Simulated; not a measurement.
# ScF3: biaxial against axial strain

Aim: for ScF3, map the energy over biaxial and axial strain.

Computed with an electronic-structure code (DFT r2SCAN, scalar-relativistic, plane waves, PAW, unless a step's input says otherwise).

### Step 1. The structure to begin with

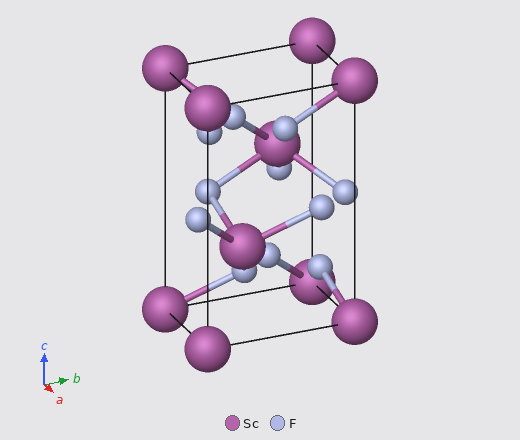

Start, viewed slightly off an axis; scandium pink, fluorine light blue. Atoms on the faces are drawn again on the opposite ones. The cell drawn here is the conventional one.

As a file:

```
CELL_PARAMETERS angstrom
2.83342 1.63587 2.33926
-2.83342 1.63587 2.33926
0.00000 -3.27175 2.33926
ATOMIC_POSITIONS crystal
Sc 0.00000 0.00000 0.00000
F 0.50000 0.27500 0.72500
F 0.72500 0.50000 0.27500
F 0.27500 0.72500 0.50000
```

No relaxation comes first: the listed cell is the starting point.

### Step 2. The reference cell

Reference values: F = -4570.9830 eV; pressure -19.69 GPa; largest force 4.356 eV/Å; gap on the mesh 2.27 eV. It was computed beforehand with the settings of the runs below.

### Step 3. Next: biaxial against axial strain

The cell is strained by p along both x and y and by q along z, with fractional coordinates fixed.

### Step 4. At p = -0.050, q = -0.050

Contents of input.yaml:

```yaml
crystal:
  lattice:
    - [2.691746554, 1.5540805976, 2.2222987789]
    - [-2.691746554, 1.5540805976, 2.2222987789]
    - [0.0, -3.1081611951, 2.2222987789]
  atoms:
    - { symbol: Sc, position: [0.0, 0.0, 0.0] }
    - { symbol: F, position: [0.5, 0.275, 0.725] }
    - { symbol: F, position: [0.725, 0.5, 0.275] }
    - { symbol: F, position: [0.275, 0.725, 0.5] }
basis:
  ecutwfc: 500
kpoints:
  mp_grid: { grid: [6, 6, 6] }
hamiltonian:
  xc: r2scan
scf:
  occupations: { method: gaussian, width: 0.05 }
output:
  forces: true
  stress: true
  eigenvalues: true
```

Command:

```bash
> dft run input.yaml --threads 1 --pin off --max-ram 2560MiB --backend cpu --events-out ev --progress --plain --runs-dir out
```

Standard output, cut to the lines that bear on the results:

```text
Warning: RAYON_NUM_THREADS=1 ignored (pool sized by the plan → 1); use --threads N
[...]
Pseudopotentials: kind: paw
Pseudopotential: Sc, paw, valence charge 11, recommended cutoff 500 eV (meta_gga), Sc.paw
Pseudopotential: F, paw, valence charge 7, recommended cutoff 500 eV (meta_gga), F.paw
Functional definition: r2SCAN
[...]
Crystal: 4 atoms, lattice volume = 55.778 Å³
Basis set: ecut = 500 eV, 1377 PW (Γ), exchange–correlation on 120×120×120 points (64 copies of the dense FFT grid, shifted against one another)
Bands: 20, of which v1, the nominal top of the filled ones, is band 16 counted from 1 (15 counted from 0)
Symmetry: 6 space group operations
Space group: R32 (ITA 155), of the structure as read, at distance tolerance 3.8e-5 Å
[...]
E sigma→0 (E₀):  -4572.009742 eV
Fermi energy:    4.917252 eV
[...]
--- Forces (eV/Å), atoms counted from 1 ---
  atom   1  Sc     0.00000000     0.00000000    -0.00000000
  atom   2  F      2.62508294    -4.54677703     0.00000000
  atom   3  F      2.62508294     4.54677703    -0.00000000
  atom   4  F     -5.25016588     0.00000000    -0.00000000
[...]
--- Stress (GPa, compression-positive) ---
      -20.141617       0.000000      -0.000000
        0.000000     -20.141617       0.000000
       -0.000000       0.000000      -3.858180
  P = ⅓ Tr σ = -14.7138 GPa (-147.138 kbar)
--- Band table (eV; the first three rows and the last of 32) ---
  k-point 0: bands = ["-48.8144", "-26.3171", "-26.2354", "-26.2354", "-19.1581", "-17.5640", "-17.5640", "-0.3564", "0.2675", "0.2675", "1.0127", "1.0127", "1.7922", "3.0277", "3.0277", "3.2622", "6.5021", "6.5884", "6.5884", "7.3755"]
[...]
```

Wall time 9.6 s (1 thread of Arm Neoverse V1, shared host); peak memory 0.45 GiB.

### Step 5. Point p = -0.050, q = 0.000

input.yaml, as its differences from that of step 4:

```diff
@@ -2,5 +2,5 @@
   lattice:
-    - [2.691746554, 1.5540805976, 2.2222987789]
-    - [-2.691746554, 1.5540805976, 2.2222987789]
-    - [0.0, -3.1081611951, 2.2222987789]
+    - [2.691746554, 1.5540805976, 2.3392618725]
+    - [-2.691746554, 1.5540805976, 2.3392618725]
+    - [0.0, -3.1081611951, 2.3392618725]
   atoms:
```

Command:

```bash
> dft run input.yaml --threads 1 --pin off --max-ram 2560MiB --backend cpu --events-out ev --progress --plain --runs-dir out
```

Standard output, cut to the lines that bear on the results:

```text
Warning: RAYON_NUM_THREADS=1 ignored (pool sized by the plan → 1); use --threads N
[...]
Pseudopotentials: kind: paw
Pseudopotential: Sc, paw, valence charge 11, recommended cutoff 500 eV (meta_gga), Sc.paw
Pseudopotential: F, paw, valence charge 7, recommended cutoff 500 eV (meta_gga), F.paw
Functional definition: r2SCAN
[...]
Crystal: 4 atoms, lattice volume = 58.713 Å³
[...]
--- Stress (GPa, compression-positive) ---
      -20.413801       0.000000      -0.000000
        0.000000     -20.413801       0.000000
       -0.000000       0.000000      -8.530119
  P = ⅓ Tr σ = -16.4526 GPa (-164.526 kbar)
--- Band table (eV; the first three rows and the last of 32) ---
  k-point 0: bands = ["-49.4732", "-26.9645", "-26.8923", "-26.8923", "-19.5527", "-18.0935", "-18.0935", "-0.8237", "-0.1998", "-0.1998", "0.6374", "0.6374", "1.2596", "2.5207", "2.5207", "2.5711", "5.8563", "5.9803", "5.9803", "6.6884"]
[...]
```

Run time: 9.9 s. Hardware: 1 thread of Arm Neoverse V1, shared host; peak memory 0.45 GiB.

### Step 6. Point p = -0.050, q = 0.050

input.yaml, as its differences from that of step 5:

```diff
@@ -2,5 +2,5 @@
   lattice:
-    - [2.691746554, 1.5540805976, 2.3392618725]
-    - [-2.691746554, 1.5540805976, 2.3392618725]
-    - [0.0, -3.1081611951, 2.3392618725]
+    - [2.691746554, 1.5540805976, 2.4562249661]
+    - [-2.691746554, 1.5540805976, 2.4562249661]
+    - [0.0, -3.1081611951, 2.4562249661]
   atoms:
```

Command:

```bash
> dft run input.yaml --threads 1 --pin off --max-ram 2560MiB --backend cpu --events-out ev --progress --plain --runs-dir out
```

Standard output, cut to the lines that bear on the results:

```text
[...]
SCF converged after 8 iterations
Free energy (F): -4571.703253 eV
[...]
E sigma→0 (E₀):  -4571.703253 eV
Fermi energy:    3.695242 eV
[...]
--- Forces (eV/Å), atoms counted from 1 ---
  atom   1  Sc     0.00000000     0.00000000     0.00000000
  atom   2  F      2.78160254    -4.81787692     0.00000000
  atom   3  F      2.78160254     4.81787692    -0.00000000
[...]
--- Stress (GPa, compression-positive) ---
      -20.137553       0.000000       0.000000
        0.000000     -20.137553       0.000000
        0.000000       0.000000     -12.208255
  P = ⅓ Tr σ = -17.4945 GPa (-174.945 kbar)
--- Band table (eV; the first three rows and the last of 32) ---
  k-point 0: bands = ["-50.0808", "-27.5586", "-27.4994", "-27.4994", "-19.9154", "-18.5570", "-18.5570", "-1.2418", "-0.6181", "-0.6181", "0.3019", "0.3019", "0.7650", "1.9863", "2.0830", "2.0830", "5.2679", "5.4170", "5.4170", "6.0508"]
[...]
```

Wall time 12 s (1 thread of Arm Neoverse V1, shared host); peak memory 0.45 GiB.

### Step 7. At p = 0.000, q = -0.050

input.yaml, as its differences from that of step 6:

```diff
@@ -2,5 +2,5 @@
   lattice:
-    - [2.691746554, 1.5540805976, 2.4562249661]
-    - [-2.691746554, 1.5540805976, 2.4562249661]
-    - [0.0, -3.1081611951, 2.4562249661]
+    - [2.8334174253, 1.6358743132, 2.2222987789]
+    - [-2.8334174253, 1.6358743132, 2.2222987789]
+    - [0.0, -3.2717486264, 2.2222987789]
   atoms:
```

Command:

```bash
> dft run input.yaml --threads 1 --pin off --max-ram 2560MiB --backend cpu --events-out ev --progress --plain --runs-dir out
```

Standard output, cut to the lines that bear on the results:

```text
Warning: RAYON_NUM_THREADS=1 ignored (pool sized by the plan → 1); use --threads N
[...]
Pseudopotentials: kind: paw
Pseudopotential: Sc, paw, valence charge 11, recommended cutoff 500 eV (meta_gga), Sc.paw
Pseudopotential: F, paw, valence charge 7, recommended cutoff 500 eV (meta_gga), F.paw
Functional definition: r2SCAN
[...]
Crystal: 4 atoms, lattice volume = 61.804 Å³
[...]
--- Stress (GPa, compression-positive) ---
      -25.180031       0.000000      -0.000000
        0.000000     -25.180031      -0.000000
       -0.000000      -0.000000      -6.220240
  P = ⅓ Tr σ = -18.8601 GPa (-188.601 kbar)
--- Band table (eV; the first three rows and the last of 32) ---
  k-point 0: bands = ["-50.3562", "-27.8506", "-27.7547", "-27.7547", "-19.6172", "-18.3556", "-18.3556", "-0.7678", "-0.2275", "-0.2275", "0.2847", "0.2847", "1.0409", "2.0793", "2.0793", "2.4459", "5.0337", "5.0635", "5.0635", "5.7039"]
[...]
```

Wall time 11 s (1 thread of Arm Neoverse V1, shared host); peak memory 0.45 GiB.

### Step 8. Point p = 0.000, q = 0.050

input.yaml, as its differences from that of step 7:

```diff
@@ -2,5 +2,5 @@
   lattice:
-    - [2.8334174253, 1.6358743132, 2.2222987789]
-    - [-2.8334174253, 1.6358743132, 2.2222987789]
-    - [0.0, -3.2717486264, 2.2222987789]
+    - [2.8334174253, 1.6358743132, 2.4562249661]
+    - [-2.8334174253, 1.6358743132, 2.4562249661]
+    - [0.0, -3.2717486264, 2.4562249661]
   atoms:
```

Command:

```bash
> dft run input.yaml --threads 1 --pin off --max-ram 2560MiB --backend cpu --events-out ev --progress --plain --runs-dir out
```

Standard output, cut to the lines that bear on the results:

```text
[...]
SCF converged after 9 iterations
Free energy (F): -4570.768073 eV
[...]
E sigma→0 (E₀):  -4570.768073 eV
Fermi energy:    2.610299 eV
[...]
--- Forces (eV/Å), atoms counted from 1 ---
  atom   1  Sc     0.00000000     0.00000000     0.00000000
  atom   2  F      2.23351850    -3.86856753     0.00000000
  atom   3  F      2.23351850     3.86856753     0.00000000
[...]
--- Stress (GPa, compression-positive) ---
      -24.168113       0.000000       0.000000
        0.000000     -24.168113       0.000000
        0.000000       0.000000     -11.772131
  P = ⅓ Tr σ = -20.0361 GPa (-200.361 kbar)
--- Band table (eV; the first three rows and the last of 32) ---
  k-point 0: bands = ["-51.4992", "-28.9770", "-28.8994", "-28.8994", "-20.3179", "-19.2745", "-19.2745", "-1.5747", "-1.0481", "-1.0481", "-0.3540", "-0.3540", "0.1377", "1.1693", "1.1693", "1.2314", "3.8948", "3.9956", "3.9956", "4.5171"]
[...]
```

Wall time 11 s (1 thread of Arm Neoverse V1, shared host); peak memory 0.46 GiB.

### Step 9. Point p = 0.050, q = -0.050

input.yaml, as its differences from that of step 8:

```diff
@@ -2,5 +2,5 @@
   lattice:
-    - [2.8334174253, 1.6358743132, 2.4562249661]
-    - [-2.8334174253, 1.6358743132, 2.4562249661]
-    - [0.0, -3.2717486264, 2.4562249661]
+    - [2.9750882965, 1.7176680289, 2.2222987789]
+    - [-2.9750882965, 1.7176680289, 2.2222987789]
+    - [0.0, -3.4353360577, 2.2222987789]
   atoms:
```

Command:

```bash
> dft run input.yaml --threads 1 --pin off --max-ram 2560MiB --backend cpu --events-out ev --progress --plain --runs-dir out
```

Standard output, cut to the lines that bear on the results:

```text
[...]
SCF converged after 9 iterations
Free energy (F): -4570.109296 eV
[...]
E sigma→0 (E₀):  -4570.109296 eV
Fermi energy:    2.770706 eV
[...]
--- Forces (eV/Å), atoms counted from 1 ---
  atom   1  Sc    -0.00000000    -0.00000000    -0.00000000
  atom   2  F      1.66972960    -2.89205650     0.00000000
  atom   3  F      1.66972960     2.89205650    -0.00000000
[...]
--- Stress (GPa, compression-positive) ---
      -26.599115      -0.000000      -0.000000
       -0.000000     -26.599115       0.000000
       -0.000000       0.000000      -7.719957
  P = ⅓ Tr σ = -20.3061 GPa (-203.061 kbar)
--- Band table (eV; the first three rows and the last of 32) ---
  k-point 0: bands = ["-51.6765", "-29.1642", "-29.0651", "-29.0651", "-20.0402", "-19.0275", "-19.0275", "-1.1365", "-0.6657", "-0.6657", "-0.3351", "-0.3351", "0.3875", "1.2996", "1.2996", "1.7475", "3.7595", "3.7595", "3.7668", "4.2766"]
[...]
```

Run time: 11 s. Hardware: 1 thread of Arm Neoverse V1, shared host; peak memory 0.46 GiB.

### Step 10. Point p = 0.050, q = 0.000

input.yaml, as its differences from that of step 9:

```diff
@@ -2,5 +2,5 @@
   lattice:
-    - [2.9750882965, 1.7176680289, 2.2222987789]
-    - [-2.9750882965, 1.7176680289, 2.2222987789]
-    - [0.0, -3.4353360577, 2.2222987789]
+    - [2.9750882965, 1.7176680289, 2.3392618725]
+    - [-2.9750882965, 1.7176680289, 2.3392618725]
+    - [0.0, -3.4353360577, 2.3392618725]
   atoms:
```

Command:

```bash
> dft run input.yaml --threads 1 --pin off --max-ram 2560MiB --backend cpu --events-out ev --progress --plain --runs-dir out
```

Standard output, cut to the lines that bear on the results:

```text
Warning: RAYON_NUM_THREADS=1 ignored (pool sized by the plan → 1); use --threads N
[...]
Pseudopotentials: kind: paw
Pseudopotential: Sc, paw, valence charge 11, recommended cutoff 500 eV (meta_gga), Sc.paw
Pseudopotential: F, paw, valence charge 7, recommended cutoff 500 eV (meta_gga), F.paw
Functional definition: r2SCAN
[...]
Crystal: 4 atoms, lattice volume = 71.725 Å³
[...]
--- Stress (GPa, compression-positive) ---
      -26.042402       0.000000       0.000000
        0.000000     -26.042402       0.000000
        0.000000       0.000000      -9.607232
  P = ⅓ Tr σ = -20.5640 GPa (-205.640 kbar)
--- Band table (eV; the first three rows and the last of 32) ---
  k-point 0: bands = ["-52.2154", "-29.7004", "-29.6050", "-29.6050", "-20.3765", "-19.4782", "-19.4782", "-1.5216", "-1.0591", "-1.0591", "-0.6383", "-0.6383", "-0.0333", "0.8314", "0.8314", "1.1391", "3.2148", "3.2487", "3.2487", "3.7210"]
[...]
```

It took 13 s on 1 thread of Arm Neoverse V1, shared host; peak memory 0.49 GiB.

### Step 11. Point p = 0.050, q = 0.050

input.yaml, as its differences from that of step 10:

```diff
@@ -2,5 +2,5 @@
   lattice:
-    - [2.9750882965, 1.7176680289, 2.3392618725]
-    - [-2.9750882965, 1.7176680289, 2.3392618725]
-    - [0.0, -3.4353360577, 2.3392618725]
+    - [2.9750882965, 1.7176680289, 2.4562249661]
+    - [-2.9750882965, 1.7176680289, 2.4562249661]
+    - [0.0, -3.4353360577, 2.4562249661]
   atoms:
```

Command:

```bash
> dft run input.yaml --threads 1 --pin off --max-ram 2560MiB --backend cpu --events-out ev --progress --plain --runs-dir out
```

Standard output, cut to the lines that bear on the results:

```text
[...]
SCF converged after 10 iterations
Free energy (F): -4569.681959 eV
[...]
E sigma→0 (E₀):  -4569.681959 eV
Fermi energy:    1.703341 eV
[...]
--- Forces (eV/Å), atoms counted from 1 ---
  atom   1  Sc     0.00000000    -0.00000000    -0.00000000
  atom   2  F      1.83676683    -3.18137348     0.00000000
  atom   3  F      1.83676683     3.18137348    -0.00000000
[...]
--- Stress (GPa, compression-positive) ---
      -25.152016      -0.000000      -0.000000
       -0.000000     -25.152016       0.000000
       -0.000000       0.000000     -11.127774
  P = ⅓ Tr σ = -20.4773 GPa (-204.773 kbar)
--- Band table (eV; the first three rows and the last of 32) ---
  k-point 0: bands = ["-52.7076", "-30.1868", "-30.0998", "-30.0998", "-20.6900", "-19.8780", "-19.8780", "-1.8719", "-1.4221", "-1.4221", "-0.9106", "-0.9106", "-0.4199", "0.4258", "0.4258", "0.6073", "2.7175", "2.7819", "2.7819", "3.2096"]
[...]
```

It took 13 s on 1 thread of Arm Neoverse V1, shared host; peak memory 0.44 GiB.

(Part 1 of 3 ends here.)
